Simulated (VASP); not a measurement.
# A VASP study of InBi (optB86b-vdW): structure first, properties next, part 2 of 2

How well does optB86b-vdW reproduce what experiment finds for InBi? The cell is relaxed first, and properties follow on it. The start is a cell from a database of measured crystal structures.

VASP 6.6.1, plane waves and PAW; the level of theory is named at each step.

Still holding for the runs below: The k-mesh is coarse for a metal.

So far. Step 7 (Bands along the symmetry lines (optB86b-vdW + SOC)): At these settings, which differ from those of the relaxation, the cell is under a pressure of 1.0 GPa. Part of this is the spin-orbit coupling, so a relaxation with it would give a larger cell. Step 8 (Volume scan with optB86b-vdW): The pressure here is 3.38 GPa.

**9. Volume scan with optB86b-vdW (run 2)**

INCAR

```
SYSTEM = InBi
PREC = Accurate
ENCUT = 400
EDIFF = 1E-06
NELM = 100
ISMEAR = 1
SIGMA = 0.2
LREAL = .FALSE.
ALGO = Normal
GGA = MK
AGGAC = 0
LUSE_VDW = .TRUE.
PARAM1 = 0.1234
PARAM2 = 1
LASPH = .TRUE.
NBANDS = 34
LORBIT = 11
LWAVE = .FALSE.
LCHARG = .FALSE.
KPAR = 4
ISIF = 2
```

POSCAR

```
InBi
1.0
    4.8965274376      0.0000000000      0.0000000000
    0.0000000000      4.8965274376      0.0000000000
    0.0000000000      0.0000000000      4.7799732882
In Bi
2 2
Direct
    0.0000000000      0.0000000000      0.0000000000
    0.5000000000      0.5000000000      0.0000000000
    0.0000000000      0.5000000000      0.4036044969
    0.5000000000      0.0000000000      0.5963955031
```

KPOINTS

```
Automatic mesh
0
Gamma
5 5 5
0 0 0
```

Potentials, in the order of the species: In_d and Bi_d (PBE family, release 64).

Command:

```bash
$ mpirun -np 4 vasp_std
```

Elapsed: 41 s, on 4 MPI ranks of Intel Xeon Platinum 8259CL at 2.50GHz (Skylake/Cascade Lake), shared host; peak memory 1.6 GiB; 2.6 min of CPU time.

Numbers from this step:

* free energy (TOTEN): -0.3604 eV
* energy at zero smearing: -0.3611 eV
* Fermi energy: 7.247 eV
* pressure: 2.101 GPa

Force by atom:

```
atom  x (eV/Å)  y (eV/Å)  z (eV/Å)   size
 In1     0.000     0.000     0.000  0.000
 In2     0.000     0.000     0.000  0.000
 Bi3     0.000     0.000     0.104  0.104
 Bi4     0.000     0.000    -0.104  0.104
```

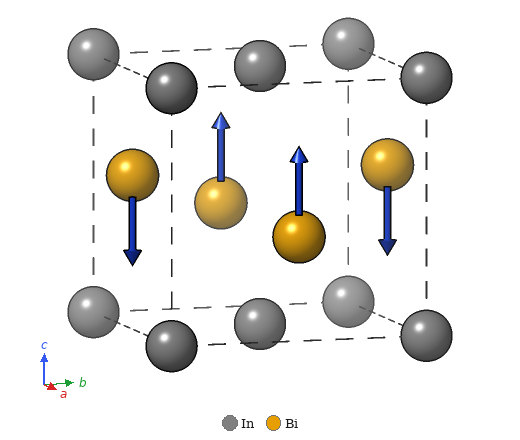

Force as arrows, the longest 0.104 eV/Å. Some periodic images of atoms are drawn too.

The pressure falls from 3.38 to 2.10 GPa.

**10. Volume scan with optB86b-vdW (run 3)**

INCAR is that of step 9.

POSCAR

```
InBi
1.0
    4.9302976595      0.0000000000      0.0000000000
    0.0000000000      4.9302976595      0.0000000000
    0.0000000000      0.0000000000      4.8129396629
In Bi
2 2
Direct
    0.0000000000      0.0000000000      0.0000000000
    0.5000000000      0.5000000000      0.0000000000
    0.0000000000      0.5000000000      0.4036044969
    0.5000000000      0.0000000000      0.5963955031
```

KPOINTS is that of step 9.

Command:

```bash
$ mpirun -np 4 vasp_std
```

Wall time 40 s (4 MPI ranks); peak memory 1.6 GiB.

The pressure falls from 2.10 to 0.97 GPa.

The run ends at a pressure of 0.97 GPa, with forces up to 0.047 eV/Å.

**11. Volume scan with optB86b-vdW (run 4)**

INCAR is that of step 10.

POSCAR

```
InBi
1.0
    4.9636114921      0.0000000000      0.0000000000
    0.0000000000      4.9636114921      0.0000000000
    0.0000000000      0.0000000000      4.8454605120
In Bi
2 2
Direct
    0.0000000000      0.0000000000      0.0000000000
    0.5000000000      0.5000000000      0.0000000000
    0.0000000000      0.5000000000      0.4036044969
    0.5000000000      0.0000000000      0.5963955031
```

KPOINTS is that of step 10.

Command:

```bash
$ mpirun -np 4 vasp_std
```

It took 42 s on 4 MPI ranks; peak memory 1.6 GiB.

The pressure falls from 0.97 to -0.04 GPa.

The run ends at a pressure of -0.04 GPa, with forces up to 0.0054 eV/Å.

**12. Volume scan with optB86b-vdW (run 5)**

INCAR is that of step 11.

POSCAR

```
InBi
1.0
    4.9964840494      0.0000000000      0.0000000000
    0.0000000000      4.9964840494      0.0000000000
    0.0000000000      0.0000000000      4.8775505897
In Bi
2 2
Direct
    0.0000000000      0.0000000000      0.0000000000
    0.5000000000      0.5000000000      0.0000000000
    0.0000000000      0.5000000000      0.4036044969
    0.5000000000      0.0000000000      0.5963955031
```

KPOINTS is that of step 11.

Command:

```bash
$ mpirun -np 4 vasp_std
```

It took 50 s on 4 MPI ranks; peak memory 1.8 GiB; 3.3 min of CPU time.

The pressure falls from -0.04 to -0.93 GPa.

The run ends at a pressure of -0.93 GPa, with forces up to 0.053 eV/Å.

**13. Volume scan with optB86b-vdW (run 6)**

INCAR is that of step 12.

POSCAR

```
InBi
1.0
    5.0289296601      0.0000000000      0.0000000000
    0.0000000000      5.0289296601      0.0000000000
    0.0000000000      0.0000000000      4.9092238836
In Bi
2 2
Direct
    0.0000000000      0.0000000000      0.0000000000
    0.5000000000      0.5000000000      0.0000000000
    0.0000000000      0.5000000000      0.4036044969
    0.5000000000      0.0000000000      0.5963955031
```

KPOINTS is that of step 12.

Command:

```bash
$ mpirun -np 4 vasp_std
```

The job ended after 47 s (4 MPI ranks; peak memory 1.8 GiB; 3.1 min of CPU time).

The pressure falls from -0.93 to -1.72 GPa.

The run ends at a pressure of -1.72 GPa, with forces up to 0.098 eV/Å.

**14. Volume scan with optB86b-vdW (run 7)**

A prediction first. A parabola through the 6 pressures of evenly scaled cells so far, P = -0.04 -47.5 t +124 t² GPa with t = ln(V/V₁) and V₁ the volume at scale 1, gives -2.39 GPa at t = +0.0583.

INCAR is that of step 13.

POSCAR

```
InBi
1.0
    5.0609619229      0.0000000000      0.0000000000
    0.0000000000      5.0609619229      0.0000000000
    0.0000000000      0.0000000000      4.9404936686
In Bi
2 2
Direct
    0.0000000000      0.0000000000      0.0000000000
    0.5000000000      0.5000000000      0.0000000000
    0.0000000000      0.5000000000      0.4036044969
    0.5000000000      0.0000000000      0.5963955031
```

KPOINTS is that of step 13.

Command:

```bash
$ mpirun -np 4 vasp_std
```

The job ended after 47 s (4 MPI ranks; peak memory 1.8 GiB).

The pressure falls from -1.72 to -2.42 GPa. The parabola predicted -2.39 GPa, +0.03 GPa off.

**15. The series together**

Times are for 4 MPI ranks of Intel Xeon Platinum 8259CL at 2.50GHz (Skylake/Cascade Lake), shared host. The series side by side:

```
no.  volume scale  energy above the lowest point (meV/atom)  pressure (GPa)  time  memory (GiB)
  1          0.94                                     18.85           3.377  40 s           1.6
  2          0.96                                      8.23           2.101  41 s           1.6
  3          0.98                                      2.14          0.9654  40 s           1.6
  4             1                                         0        -0.04307  42 s           1.6
  5          1.02                                      1.42         -0.9284  50 s           1.8
  6          1.04                                      5.99          -1.721  47 s           1.8
  7          1.06                                     13.34          -2.423  47 s           1.8
```

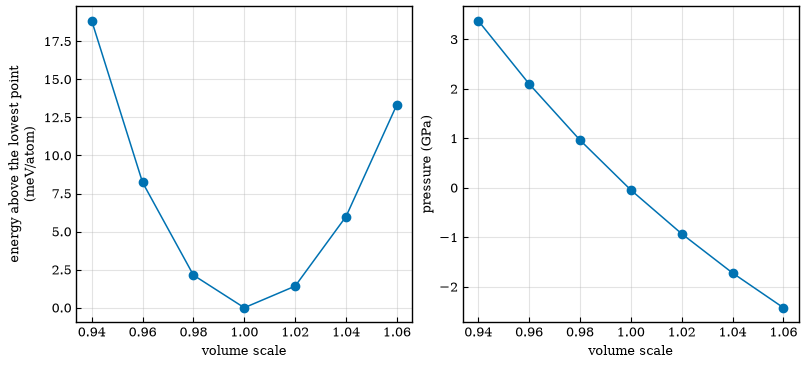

The series as plots.

**16. Fit for optB86b-vdW**

This step: Birch-Murnaghan fit, optB86b-vdW; plane waves and PAW (VASP 6.6.1).

Derived from the runs above.

Numbers from this step:

| Property | Result |
| --- | --- |
| pressure derivative of the bulk modulus | 4.970 |
| r.m.s. error of the fit | 4.90e-6 eV/atom |
| minimum inside the sampled range | yes |
| bulk modulus | 47.09 GPa |
| equilibrium volume of the fit | 29.89 Å³/atom |

Table of energy above the fitted minimum by volume:

```
volume (Å³/atom)  energy above the fitted minimum (eV/atom)
           28.05                                     0.0189
           28.65                                    0.00824
           29.25                                    0.00214
           29.84                                     7.0e-6
           30.44                                    0.00143
           31.04                                    0.00599
           31.64                                     0.0133
```

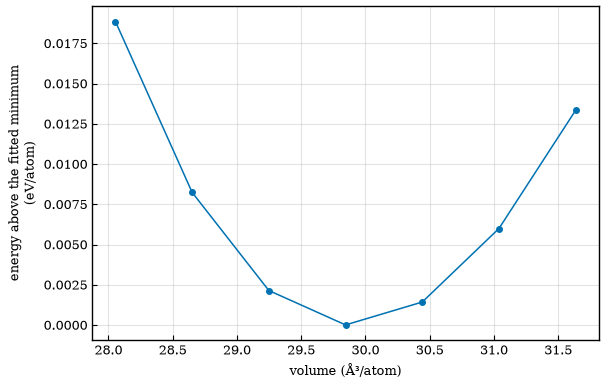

Energy above the fitted minimum against volume.

The fitted volume lies +0.16 % from the relaxed one. At a finite cutoff and mesh the minimum of the energy and the zero of the stress don't quite coincide, and the relaxation stops at a threshold. The atoms bear forces along the scan, since they were held; freeing them would lower the modulus.

**17. Optical spectrum (optB86b-vdW)**

This step: optB86b-vdW; plane waves and PAW (In_d, Bi_d) (VASP 6.6.1).

LOPTICS sums transitions from filled to empty bands. The mesh is finer than in the run before. NBANDS is raised for it.

Changes to INCAR since step 14:

```diff
@@ -15,3 +15,3 @@
 LASPH = .TRUE.
-NBANDS = 34
+NBANDS = 60
 LORBIT = 11
@@ -20,2 +20,4 @@
 KPAR = 4
-ISIF = 2
+LOPTICS = .TRUE.
+NEDOS = 1500
+CSHIFT = 0.1
```

POSCAR

```
InBi
1.0
    4.9636114921      0.0000000000      0.0000000000
    0.0000000000      4.9636114921      0.0000000000
    0.0000000000      0.0000000000      4.8454605120
In Bi
2 2
Direct
    0.0000000000      0.0000000000      0.0000000000
    0.5000000000      0.5000000000      0.0000000000
    0.0000000000      0.5000000000      0.4036044969
    0.5000000000      0.0000000000      0.5963955031
```

KPOINTS

```
Automatic mesh
0
Gamma
7 7 7
0 0 0
```

Command:

```bash
$ mpirun -np 4 vasp_std
```

The job ended after 58 s (4 MPI ranks; peak memory 2.2 GiB).

The imaginary part turns negative at the lowest energies, an artefact of Methfessel-Paxton occupations outside 0 and 1. These are independent-particle spectra without excitons or local fields, and fine structure depends on the mesh and on CSHIFT. The intraband (Drude) part is not in this spectrum.

Numbers from this step:

```
bands                   : 60
irreducible k-points    : 40
free energy (TOTEN)     : -0.3037 eV
energy at zero smearing : -0.3044 eV
Fermi energy            : 7.018 eV
pressure                : 0.008824 GPa
```

The imaginary dielectric function has structure finer than the step of the table below, so its rows give means over 2 eV, whole bins alone (the curve runs from 0 to 25.0 eV). Peaks (eV: height): xx 1.1: 96.8; zz 1.0: 71.9.

Table of imaginary dielectric function by photon energy; means over each step:

```
photon energy (eV)     xx     zz
                 2   33.8   32.2
                 4   8.15   11.1
                 6   1.78   1.82
                 8  0.695  0.778
                10  0.444  0.486
                12  0.534  0.543
                14  0.378  0.359
                16  0.339  0.374
                18  0.366  0.348
                20  0.243  0.288
                22  0.158  0.174
```

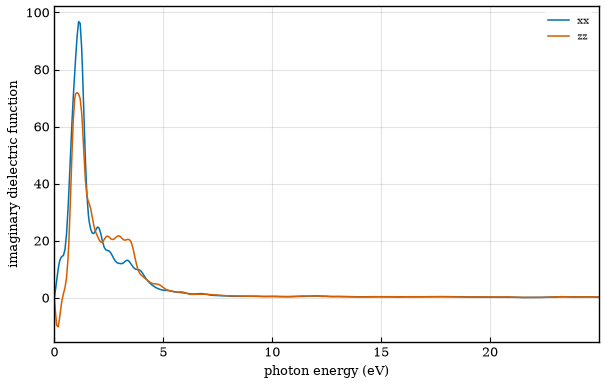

Imaginary dielectric function against photon energy.

The real dielectric function by photon energy:

```
photon energy (eV)      xx      zz
               0.0    70.7    33.8
               2.5   -7.72  -0.253
               5.0   -5.22   -6.92
               7.5   -1.69   -1.96
              10.0  -0.326  -0.380
              12.5  0.0583  0.0101
              15.0   0.430   0.409
              17.5   0.586   0.522
              20.0   0.586   0.609
              22.5   0.894   0.850
```

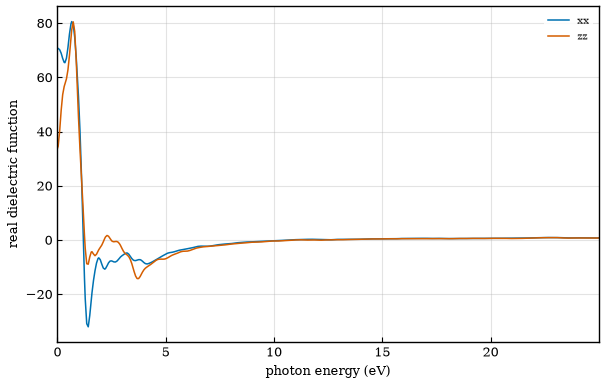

Real dielectric function against photon energy.

Force by atom:

```
atom  x (eV/Å)  y (eV/Å)  z (eV/Å)    size
 In1    0.0000    0.0000    0.0000  0.0000
 In2    0.0000    0.0000    0.0000  0.0000
 Bi3    0.0000    0.0000   -0.0517  0.0517
 Bi4    0.0000    0.0000    0.0517  0.0517
```

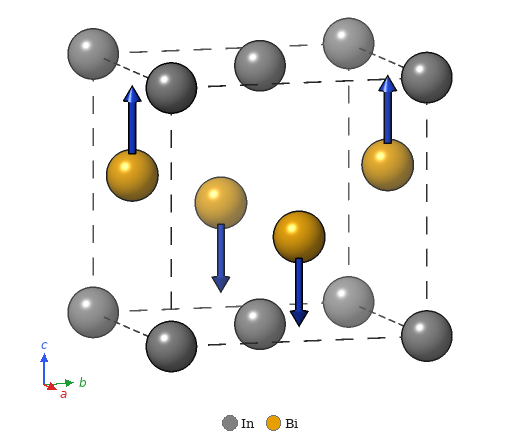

Force as arrows, the longest 0.0517 eV/Å. Some periodic images of atoms are drawn too.

**18. Outcome**

```
relaxed volume                            : 29.84 Å³/atom
relaxed conventional cell a, b, c         : 4.964, 4.964, 4.845 Å
space group after relaxing, within 0.02 Å : P4/nmm (No. 129)
band gap                                  : none, a metal
DOS at the Fermi level                    : 0.786 states/eV/cell
band gap (optB86b-vdW + SOC)              : none, a metal
bulk modulus from the fit                 : 47.1 GPa
volume from the fit                       : 29.9 Å³/atom
```

What this shows: With optB86b-vdW, InBi relaxes to 29.84 Å³/atom in space group P4/nmm (held by the symmetry of the run), comes out as a metal and has a bulk modulus of 47.1 GPa at fixed shape and positions, an upper bound. Against the listed cell the volume lies -0.1 % (a -0.8 %, c +1.6 %). Band structure (optB86b-vdW): Of the bands kept, 3 cross the Fermi level on this path. Bands along the symmetry lines (optB86b-vdW + SOC): Of the bands kept, 4 cross the Fermi level on this path (spinor bands, one electron each). The k-sampling is coarse for a metal, so the Fermi level, pressures and the shape of the cell carry errors. No search among competing phases was made, and a listed structure need not be the one stable at ambient conditions. All values are for a static lattice at zero temperature.

Comparison with the measured values:

| quantity | measured | optB86b-vdW |
| --- | --- | --- |
| lattice constant c (Å) | 4.776 | 4.845 (+1.5 %) |

Measured values from arxiv:1811.09383 (2018).

Verdict: The lattice constant c is off by +1.5 %: fair agreement. The grades are ours: good and fair within 0.8 and 2 % for the lattice constant c. Zero-point motion and thermal expansion are not in the computed lattice constants. As a rule both would widen the computed cell, so the excess over experiment is if anything larger than shown.

[Lines on the potential files, build, host, timing and source positions are cut from VASP's logs without a mark.]

[Logs are printed without paths, hosts, clocks, repeated set-up lines and the standing remarks that a program may print on its own settings, such as how far it seeks lower states.]

[Hosts, paths, dates, database ids (printed as entryN), source tags and the programs' standing remarks are cut or masked in the printed files.]

[A measured line is paired with the nearest computed mode of its activity, which favours agreement.]

[In band tables of VASP the shares of atoms and orbitals are scaled to a sum of 1 inside the atoms' spheres.]
